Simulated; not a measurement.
**Run report: Si6O11 (charge +2), single-point calculation**

Si6O11 (defect cell, 17 atoms in the cell, total charge +2), computed with DFT LDA, scalar-relativistic, plane waves, PAW, PAW set soft_1, no spin polarisation.

The structure derives from an entry of the Crystallography Open Database. Figures and captions count atoms from 1; the log counts them from 0 in places.

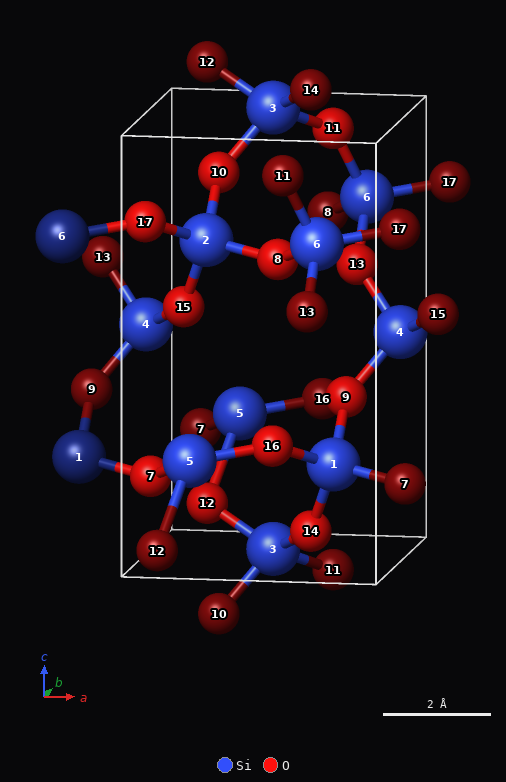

**Figure 1.** The structure as given in the input (ball-and-stick view of the cell of the calculation, seen slightly off an axis; neighbours outside the cell are drawn fainter; atoms are numbered from 1 in the order of the input). Near neighbours in the crystal (not all of them lie inside the picture): Si has 4 O at 1.61 to 1.62 Å; Si has 3 O at 1.61 to 2.02 Å; O has 2 Si at 1.61 to 2.02 Å.

Results in brief:

- outcome: converged
- electrons treated: 88
- free energy: −9781.4636 eV
- Fermi energy: 2.377 eV
- gap on the k-point mesh: 0.10 eV
- pressure: 0.62 GPa
- largest force (length of the vector): 5.561 eV/Å
- hardware: 4 threads of Intel Xeon (Sapphire Rapids), 32 GiB of memory available, shared host
- wall time: 5.5 s (CPU time 21 s)
- peak memory: 0.7 GiB

Notes:

The program warns: the PAW datasets were made with another functional.

Input:
```yaml
crystal:
  lattice:
    - [-2.4333868794, 4.2147497096, 0.0]
    - [0.0, 0.0, 5.3651521237]
    - [7.3001606382, 4.2147497096, 0.0]
  atoms:
    - { symbol: Si, position: [0.7676536602, 0.3333333333, 0.2323463398] }
    - { symbol: Si, position: [0.2676536602, 0.3333333333, 0.7323463398] }
    - { symbol: Si, position: [0.4646926795, 0.6666666667, 0.0] }
    - { symbol: Si, position: [0.9646926795, 0.6666666667, 0.5] }
    - { symbol: Si, position: [0.2676536602, 0.0, 0.2676536602] }
    - { symbol: Si, position: [0.7676536602, 0.0, 0.7676536602] }
    - { symbol: O, position: [0.070688496, 0.2213245393, 0.2055640003] }
    - { symbol: O, position: [0.570688496, 0.2213245393, 0.7055640003] }
    - { symbol: O, position: [0.7730017524, 0.5546578727, 0.3618737519] }
    - { symbol: O, position: [0.2730017524, 0.5546578727, 0.8618737519] }
    - { symbol: O, position: [0.6563097516, 0.887991206, 0.9325622479] }
    - { symbol: O, position: [0.1873071009, 0.7603525364, 0.0887744508] }
    - { symbol: O, position: [0.7730017524, 0.7786754607, 0.6381262481] }
    - { symbol: O, position: [0.6563097516, 0.4453421273, 0.0674377521] }
    - { symbol: O, position: [0.1563097516, 0.4453421273, 0.5674377521] }
    - { symbol: O, position: [0.570688496, 0.112008794, 0.2944359997] }
    - { symbol: O, position: [0.070688496, 0.112008794, 0.7944359997] }
total_charge: 2
basis:
  ecutwfc: 420
kpoints:
  mp_grid: { grid: [4, 4, 2] }
hamiltonian:
  xc: lda
  pseudopotentials: { kind: paw, paw: { folder: soft_1 } }
scf:
  occupations: { method: gaussian, width: 0.05 }
output:
  forces: true
  stress: true
  eigenvalues: true
  write_density: true
  write_potential: true
  elf: true
  volumetric_format: npy
```

Run as:
```bash
dft run input.yaml --threads 4 --pin off --max-ram 8192MiB --backend cpu --events-out ev --progress --plain --runs-dir out
```

The program's output:
```
Warning: [file] the record states the generating functional pbe (its physics header spells it `PBE`), which answers neither for hamiltonian.xc's functional nor for the lda family's — results may be inconsistent (PPs are generated against a specific XC)
Warning: [file] the record states the generating functional pbe (its physics header spells it `PBE`), which answers neither for hamiltonian.xc's functional nor for the lda family's — results may be inconsistent (PPs are generated against a specific XC)
Engine: dft, x86_64-unknown-linux-gnu
Pseudopotentials: kind: paw
Pseudopotential: Si, paw, valence charge 4, recommended cutoff 420 eV (normal), [file]
Pseudopotential: O, paw, valence charge 6, recommended cutoff 420 eV (normal), [file]
Functional definition: SPW92
  exchange = slater_x
  correlation = pw_c
Crystal: 17 atoms, lattice volume = 220.103 Å³
Basis set: ecut = 420 eV, 4289 PW (Γ)
Bands: 61, of which v1, the nominal top of the filled ones, is band 44 counted from 1 (43 counted from 0)
Symmetry: 1 space group operations
Space group: P1 (ITA 1), of the structure as read, at distance tolerance 6.0e-5 Å
k-points: 20 of 32 (time reversal used)
Non-local potential: Si, projectors of the file, l = 0: 2, l = 1: 2, l = 2: 1
Non-local potential: O, projectors of the file, l = 0: 2, l = 1: 2, l = 2: 1
PAW form: soft (Blöchl's): semilocal exchange-correlation on the pseudo side does not see the compensation charge
PAW frozen core: Si, regenerated for the run's functional, and the local potential with it (the file was generated under x = pbe(κ = 0.804, μ = 0.2195149727645171), c = pbe(β = 0.06672455060314922))
PAW frozen core: O, regenerated for the run's functional, and the local potential with it (the file was generated under x = pbe(κ = 0.804, μ = 0.2195149727645171), c = pbe(β = 0.06672455060314922))
PAW one-centre angular grid: Si, 110 points (default); XC on 64 Gauss nodes
PAW one-centre angular grid: O, 110 points (default); XC on 64 Gauss nodes
Initial density: superposition of atomic densities (chi_scale 0.1, normalization cell, long waves kept (reshape's long-wave potential 0.36 eV rms))
Initial wavefunctions: pseudopotential atomic-orbital guess
Functional: x = slater, c = lda
SCF iter   1: F=—  HF=-9800.123017 eV  |F-HF|=—  |Δ(HF+E_count)|=         —  Δρ=1.67e-1  dr2=6.48e1  ethr=3.10e-3  ⟨swp⟩=6.0  Hψ=5529  notcnv=0  defer=93
preconditioner: auto → Resta (q_TF=auto, 2.342 Å⁻¹)  ε∞=2.8  [insulator: Δε(μ)=3.029 eV  Ē_g=17.369 eV  σ=0.050 eV  W_gap=1.00  n_scr=46 (ndim 8)  ℏωp=23.5 eV  f_vac=0.003  D(μ)=0.00/eV (n_scr^D=0)  ε∞_Penn≈2.8]
SCF iter   2: F=—  HF=-9782.740531 eV  |F-HF|=—  |Δ(HF+E_count)|=    1.74e1  Δρ=4.54e-2  dr2=4.47e0  ethr=3.10e-3  ⟨swp⟩=5.0  Hψ=3248  notcnv=0  defer=242
SCF iter   3: F=—  HF=-9781.843373 eV  |F-HF|=—  |Δ(HF+E_count)|=   8.97e-1  Δρ=3.92e-2  dr2=6.15e0  ethr=3.10e-3  ⟨swp⟩=4.0  Hψ=2256  notcnv=0  defer=243
SCF iter   4: F=—  HF=-9781.556259 eV  |F-HF|=—  |Δ(HF+E_count)|=   2.87e-1  Δρ=1.44e-2  dr2=6.28e-1  ethr=3.10e-3  ⟨swp⟩=2.8  Hψ=1079  notcnv=0  defer=243
SCF iter   5: F=—  HF=-9781.506706 eV  |F-HF|=—  |Δ(HF+E_count)|=   4.96e-2  Δρ=9.56e-3  dr2=3.17e-1  ethr=7.14e-4  ⟨swp⟩=2.3  Hψ=1500  notcnv=0  defer=241
SCF iter   6: F=—  HF=-9781.476948 eV  |F-HF|=—  |Δ(HF+E_count)|=   2.98e-2  Δρ=5.23e-3  dr2=1.44e-1  ethr=3.60e-4  ⟨swp⟩=1.9  Hψ=1010  notcnv=0  defer=241
SCF iter   7: F=—  HF=-9781.467679 eV  |F-HF|=—  |Δ(HF+E_count)|=   9.27e-3  Δρ=3.21e-3  dr2=4.95e-2  ethr=1.64e-4  ⟨swp⟩=1.0  Hψ=979  notcnv=0  defer=241
SCF iter   8: F=—  HF=-9781.464066 eV  |F-HF|=—  |Δ(HF+E_count)|=   3.61e-3  Δρ=1.14e-3  dr2=6.47e-3  ethr=5.62e-5  ⟨swp⟩=1.0  Hψ=979  notcnv=0  defer=241
SCF iter   9: F=—  HF=-9781.463638 eV  |F-HF|=—  |Δ(HF+E_count)|=   4.29e-4  Δρ=4.52e-4  dr2=8.09e-4  ethr=7.35e-6  ⟨swp⟩=1.1  Hψ=981  notcnv=0  defer=241
SCF iter  10: F=—  HF=-9781.463577 eV  |F-HF|=—  |Δ(HF+E_count)|=   6.01e-5  Δρ=4.17e-5  dr2=5.10e-6  ethr=9.20e-7  ⟨swp⟩=2.0  Hψ=1390  notcnv=0  defer=241
SCF iter  11: F=—  HF=-9781.463613 eV  |F-HF|=—  |Δ(HF+E_count)|=   3.58e-5  Δρ=1.72e-5  dr2=8.33e-7  ethr=5.79e-9  ⟨swp⟩=2.1  Hψ=1817  notcnv=0  defer=241
SCF iter  12: F=—  HF=-9781.463613 eV  |F-HF|=—  |Δ(HF+E_count)|=   3.17e-8  Δρ=7.00e-6  dr2=1.60e-7  ethr=9.47e-10  ⟨swp⟩=2.1  Hψ=1486  notcnv=0  defer=241
SCF iter  13: F=-9781.463613 eV  HF=-9781.463613 eV  |F-HF|=9.60e-10  |Δ(HF+E_count)|=   9.14e-9  Δρ=1.15e-6  dr2=3.63e-9  ethr=1.14e-10  ⟨swp⟩=22.1  Hψ=12173  notcnv=0
SCF 1 converged in 13 iterations: F = -9781.463613 eV  dr2 = 3.63e-9
  greatest PAW one-centre occupation: 0.871 electrons in one spin orbital (limit 2), on the O atom at site 11 (counted from 0), in its partial waves of l = 0
```

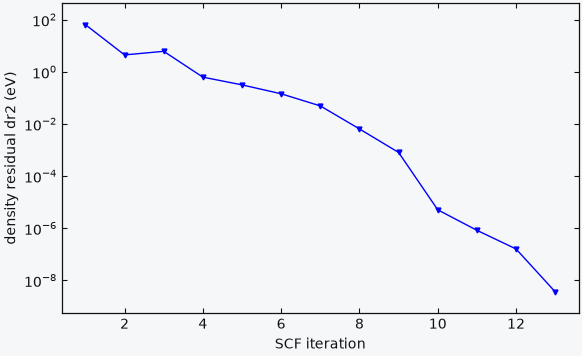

**Figure 2.** Convergence of the self-consistent field: density residual dr2 against the SCF iteration. The residual falls almost steadily, with no more than small rises.

```
SCF converged after 13 iterations
Free energy (F): -9781.463613 eV
Harris-Foulkes:  -9781.463613 eV  (|F-HF|=9.60e-10)
Internal energy: -9781.461656 eV  (E = F + TS)
E sigma→0 (E₀):  -9781.462634 eV
Entropy (-TS):   -0.001958 eV (-0.115 meV/atom)
Fermi energy:    2.377462 eV
--- Per-component energies (eV) ---
  E_band       = -410.436650
  E_kinetic    = 2105.496846
  E_local      = -5527.152029  (includes V_loc(G=0)·N_el)
  E_nonlocal   = 731.402226
  E_hartree    = 2025.044305
  E_xc         = -1091.442895
  E_vxc        = -1260.006211  (∫ρ·V_xc dr)
  E_paw        = -4586.426363  (= ΣΔE_a)
  E_vpaw       = -510.275632  (= ΣTr[D̂ρ^β])
  E_aug_tail   = 0.009228  (compensation charges beyond the density's cutoff)
  E_ewald      = -3439.965094
  E_core_change = 1.572121  (= ΣΔE_core)
  E_smearing   = -0.001958  (= −TS)
  E_closure    = 0.000000  (closes the sum)
  E_deformation_potential = 23.568267  (in the stress; not in F)
  Σ components = -9781.463613   (vs F -9781.463613, Δ=0.00e0)
--- Forces (eV/Å), atoms counted from 1 ---
  atom   1  Si    -1.17771899    -0.78316151     0.77572647
  atom   2  Si     1.03698671     0.92233908    -0.53165890
  atom   3  Si    -1.31994759    -0.25571988    -0.50622395
  atom   4  Si     1.89767083    -0.80426126    -2.51910983
  atom   5  Si    -3.40197587    -2.43992387    -0.25191529
  atom   6  Si     1.05143216     0.69827873     0.98420680
  atom   7  O      0.64549527     1.01122621    -0.83372327
  atom   8  O     -0.28676343    -0.28322965     0.13986199
  atom   9  O      0.25517145     0.64877485     1.10962700
  atom  10  O     -1.11946754    -0.33294992    -0.28471035
  atom  11  O      0.32800892     0.01132842    -0.17578474
  atom  12  O      3.80741489     3.24675558     2.42617155
  atom  13  O     -1.75332209    -0.03980448    -0.02542006
  atom  14  O      0.68791464     0.25642658     0.02579833
  atom  15  O     -1.27201164    -0.91119096     1.16395505
  atom  16  O      1.06306925    -0.79576972    -1.55378174
  atom  17  O     -0.44194381    -0.14912069     0.05699441
  max |Σ_I F_I| component: 1.35e-5 eV/Å
--- Stress (GPa, compression-positive) ---
        1.128978      -0.835493       1.313199
       -0.835493       0.309951      -1.437142
        1.313200      -1.437141       0.408698
  P = ⅓ Tr σ = 0.6159 GPa (6.159 kbar)
--- Band table (eV; the first three rows and the last of 20) ---
  k-point 0: bands = ["-17.1402", "-16.6845", "-16.0249", "-15.7115", "-15.6532", "-15.4629", "-15.1293", "-14.7724", "-14.5865", "-14.3457", "-14.0952", "-6.8379", "-5.8521", "-5.6605", "-4.8177", "-3.8545", "-3.7498", "-3.3163", "-3.0487", "-2.8969", "-2.6303", "-1.9618", "-1.4497", "-1.2383", "-0.9900", "-0.8195", "-0.7602", "-0.5491", "-0.4192", "-0.1588", "0.0049", "0.2065", "0.4706", "0.6024", "0.7643", "0.9139", "1.1331", "1.1613", "1.2076", "1.3773", "1.4670", "1.8820", "2.0485", "2.2699", "2.4179", "6.1773", "8.1770", "8.4880", "9.1424", "10.2044", "10.5970", "11.0753", "11.3855", "11.6566", "12.0975", "12.6122", "12.7547", "12.9418", "13.0976", "13.3811", "13.5559"]
  k-point 1: bands = ["-17.0906", "-16.7866", "-15.9947", "-15.6956", "-15.5616", "-15.4701", "-15.2089", "-14.7782", "-14.5804", "-14.3450", "-14.0965", "-6.8098", "-5.8472", "-5.6780", "-4.8984", "-3.8007", "-3.6868", "-3.2970", "-3.0473", "-2.9366", "-2.6300", "-2.0355", "-1.4866", "-1.1823", "-0.9999", "-0.8487", "-0.6557", "-0.6071", "-0.4118", "-0.1680", "0.1834", "0.2616", "0.3395", "0.5581", "0.7175", "0.9530", "1.0618", "1.0906", "1.1873", "1.4350", "1.4607", "1.8147", "2.1192", "2.2984", "2.5035", "6.0590", "8.1749", "8.9605", "9.0832", "9.9218", "10.4345", "11.1520", "11.3016", "11.5956", "12.3265", "12.4148", "12.8078", "12.9128", "13.1267", "13.3786", "13.4514"]
  k-point 2: bands = ["-17.0835", "-16.6329", "-16.0995", "-15.8392", "-15.6665", "-15.4652", "-15.0887", "-14.7605", "-14.5167", "-14.3441", "-14.1151", "-6.8700", "-6.2091", "-5.2152", "-4.6460", "-3.9708", "-3.7404", "-3.3821", "-3.2285", "-2.8939", "-2.5527", "-2.0347", "-1.5526", "-1.0878", "-0.9355", "-0.7930", "-0.7213", "-0.4615", "-0.3840", "-0.0721", "0.0976", "0.1884", "0.3699", "0.5670", "0.7311", "0.8315", "1.0179", "1.1319", "1.2576", "1.3333", "1.4767", "1.9264", "2.0619", "2.2680", "2.5065", "6.1043", "7.9560", "8.9318", "9.2182", "10.3124", "10.7170", "11.1359", "11.3743", "11.6814", "12.0039", "12.5156", "12.6378", "12.9379", "12.9848", "13.2781", "13.5183"]
  k-point 19: bands = ["-16.7651", "-16.3672", "-16.2045", "-16.0789", "-15.6660", "-15.5634", "-15.1044", "-14.8250", "-14.7395", "-14.4596", "-14.1006", "-6.3497", "-5.4902", "-5.3328", "-5.1825", "-4.1418", "-4.0350", "-3.4286", "-2.9840", "-2.7256", "-2.5357", "-1.9286", "-1.6036", "-1.3306", "-1.1260", "-0.9476", "-0.4940", "-0.2552", "-0.2127", "-0.0529", "0.1874", "0.2461", "0.3507", "0.4528", "0.6081", "0.8290", "0.9454", "1.1057", "1.2414", "1.3990", "1.5302", "1.7040", "2.0021", "2.1078", "2.4988", "6.1982", "8.2345", "9.2869", "9.6949", "10.8492", "11.1056", "11.4824", "11.6733", "11.7579", "12.0760", "12.1781", "12.3153", "12.5261", "12.7800", "12.9537", "13.2168"]
```

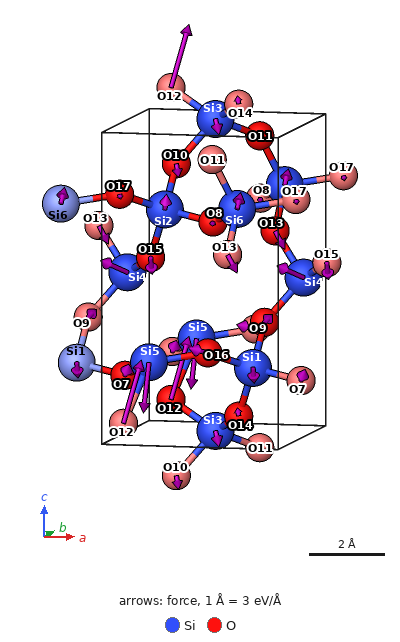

**Figure 3.** Forces on the atoms as pink arrows (ball-and-stick view of the cell of the calculation, seen slightly off an axis; neighbours outside the cell are drawn fainter; atoms are numbered from 1 in the order of the input); the smallest are left out. The largest act on O12 (5.56 eV/Å); Si5 (4.19 eV/Å); Si4 (3.25 eV/Å); O16 (2.04 eV/Å), among others. The geometry is not a stationary point of this energy.

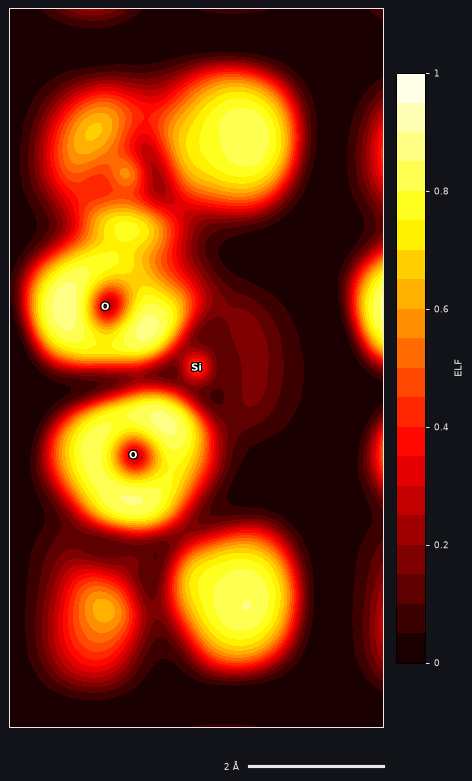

**Figure 4.** ELF on the (011̄) plane of the calculation cell. Atoms in the plane: Si and O. Si–O (1.61 Å): the ELF peaks at about 0.85 between the atoms, which marks a shared but strongly polarised pair. Core electrons are frozen (PAW), so the fields are smoothed inside the atomic spheres.

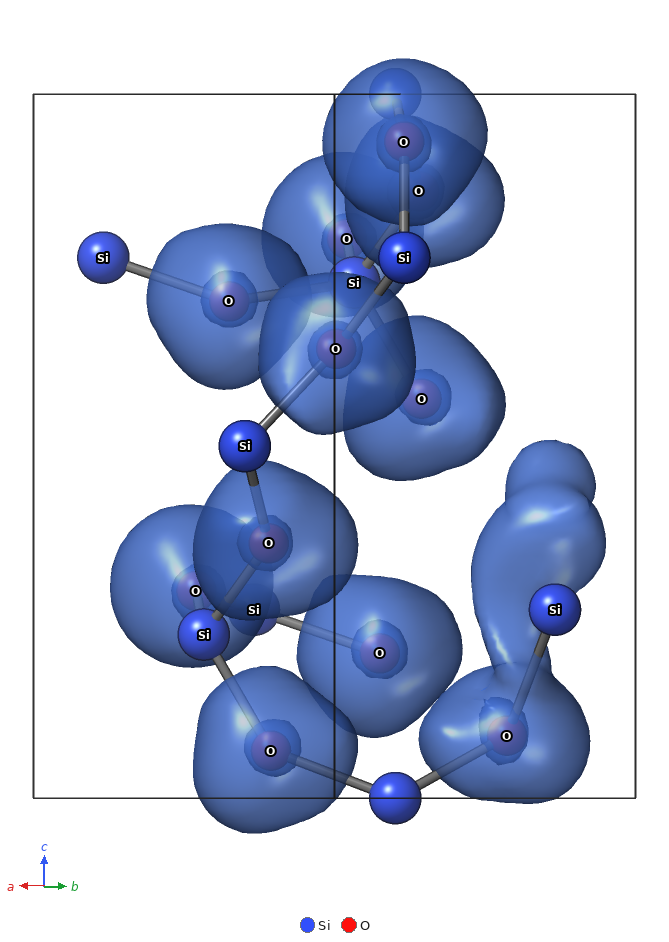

**Figure 5.** Isosurface of the electron localisation function at 0.65 (blue), seen along [110]. Only the valence region is drawn (cores and ρ < 0.01 e/Å³ removed). Sticks mark near contacts. The outline is the calculation cell.
